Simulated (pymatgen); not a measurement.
# Hg₃S₂Cl₂: powder lines when the lattice is scaled

Hg₃S₂Cl₂ (space group I2₁3, No. 199), with a = 8.940 Å. Kinematic patterns for X-rays of 0.6199 Å, computed for this cell and for copies with all axes scaled by +0.5 % and +2.0 %.

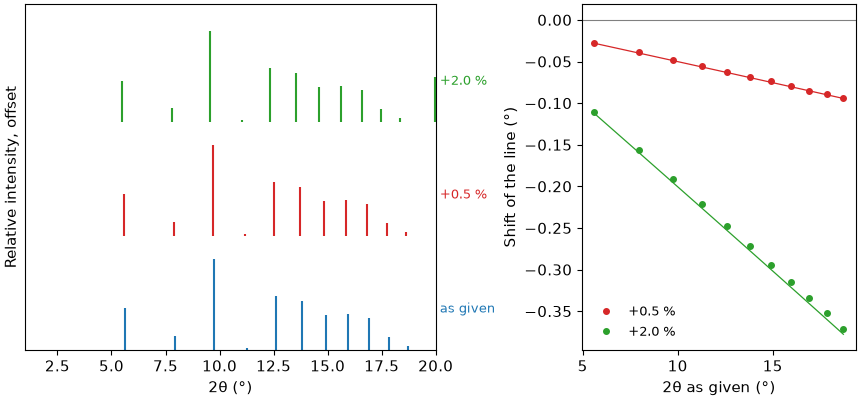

When every axis grows by 2.0 %, (110) at 5.62° moves by −0.11° and (332) at 18.72° by −0.37°. Differentiating Bragg's law gives Δ(2θ) = −2 tan θ · Δd/d (the curves on the right), so the same strain shifts lines at high angles most. That's why lattice constants are best taken from them.

What the underlying runs cost (pymatgen, X-ray powder pattern, Hg3S2Cl2): 2 runs, 1.2 s each, on 1 thread of Arm Neoverse V2, shared host.
